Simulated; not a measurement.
# TaN (P-6m2): energy less the reference against strain, fitted and tested on a withheld row

System: TaN (P-6m2), 1 N and 1 Ta in the cell. From the study “TaN (P-6m2) under uniaxial strain along c”.

Method: DFT PBEsol, scalar-relativistic, plane waves, PAW; PAW set soft_1. Settings shared by all rows: cutoff 420 eV. Spin-orbit coupling is left out, which can matter for the heavy elements here. The PAW files were made for PBE; the program adapts parts of them to the functional of the run, but their partial waves stay those of PBE, an approximation that was not tested in this session. Only the zone centre was solved, so an instability at another wavevector cannot show here.

Stress is positive in compression; energies are extrapolated to zero smearing, and E0 is that at rest; the edges not held and the atoms are relaxed in each cell; all runs use 18×18×16 k points and Methfessel-Paxton smearing of 0.2 eV.

The table, with one value held back:

```tsv
strain (%)	energy less the reference (meV/atom)
-4	45.91
-3	25.29
-2	11.01
-1	2.69
0	0.00
1	2.62
2	10.26
3	?
4	39.55
```

**Question.** What energy less the reference should the row at strain = 3 % hold? Fit a suitable law to the other rows.

**Law.** Counted from rest, the energy starts with the square of the strain, and a cubic term holds the first anharmonic part. In symbols, E = c2 x² + c3 x³, x in %, with energy less the reference in meV/atom.

**Fit.** Least squares on 7 rows gives c2 = 2.6688 and c3 = -0.049433.

```tsv
strain (%)	computed	fit	computed − fit
-4	45.91	45.865	0.045
-3	25.29	25.354	-0.064
-2	11.01	11.071	-0.061
-1	2.69	2.718	-0.028
1	2.62	2.619	0.001
2	10.26	10.280	-0.020
4	39.55	39.537	0.013
```

The cubic term is negative, so stretching costs less than compression of the same size.

**Prediction.** At strain = 3 % the law predicts 22.685 meV/atom. The computed value is 22.65 meV/atom, 0.035 below the prediction. The row lies between fitted rows, so this is an interpolation. The miss is about equal to the rms residual of the fit, 0.040.

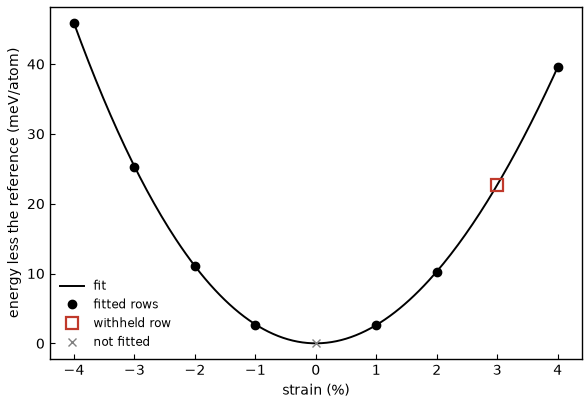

The rows, the fitted law and the withheld row.

Wall times in the study that this comes from, which may hold more runs than are used here (PBEsol, TaN, 2 atoms, cutoff 420 eV), all on 4 threads of Intel Xeon at 2.50GHz (Skylake/Cascade Lake), shared host:

| run | k-mesh | runs | wall time |
| --- | --- | --- | --- |
| cell relaxation | 18×18×14 | 1 | 24 s |
| cell relaxation | 18×18×16 | 9 | 21 s to 4.1 min each |
| DFPT phonons | 18×18×16 | 9 | 53 s to 3 min each |

[Logs are printed without paths, hosts, clocks, repeated set-up lines and the standing remarks that a program may print on its own settings, such as how far it seeks lower states.]

[Hosts, paths, dates, database ids (printed as entryN), source tags and the programs' standing remarks are cut or masked in the printed files.]
